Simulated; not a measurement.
# How LiCl absorbs light

LiCl (space group Fm3̄m, No. 225); a = 5.130 Å. The run used PBE, for independent particles, on a mesh of 12 × 12 × 12 k-points, with Gaussian lines of 0.25 eV full width. The curve follows from the dielectric function.

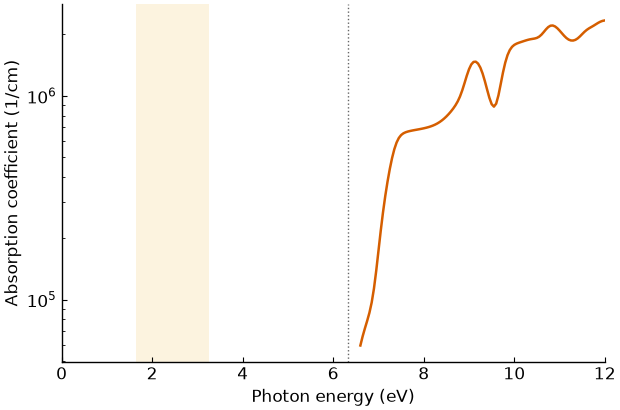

The dotted line marks the smallest vertical gap on the mesh, 6.33 eV. The absorption curve is drawn from 6.6 eV on, since nearer the gap the width of the lines shapes it. At 7.5 eV the coefficient is 640000 per cm, so the intensity falls to 1/e within 15.6 nm. Visible light is shaded. All of it lies below the calculated gap, so a perfect crystal would be colourless at this level.

Small bumps, above all near the onset, can be left over from the k-mesh. The attraction between electron and hole is left out; with a gap this wide it binds excitons that shape the first part of a measured spectrum. Local fields are left out too. Since PBE tends to underestimate gaps, a measured spectrum probably starts at higher energy, and what the run absorbs below the true gap is an error of the functional.

The run (SCF and optical response, PBE, LiCl, 2 atoms, k-mesh 8×8×8, cutoff 420 eV, dense mesh 12×12×12) took 3.7 s on 4 threads of Intel Xeon Platinum 8259CL at 2.50GHz (Skylake/Cascade Lake), shared host.
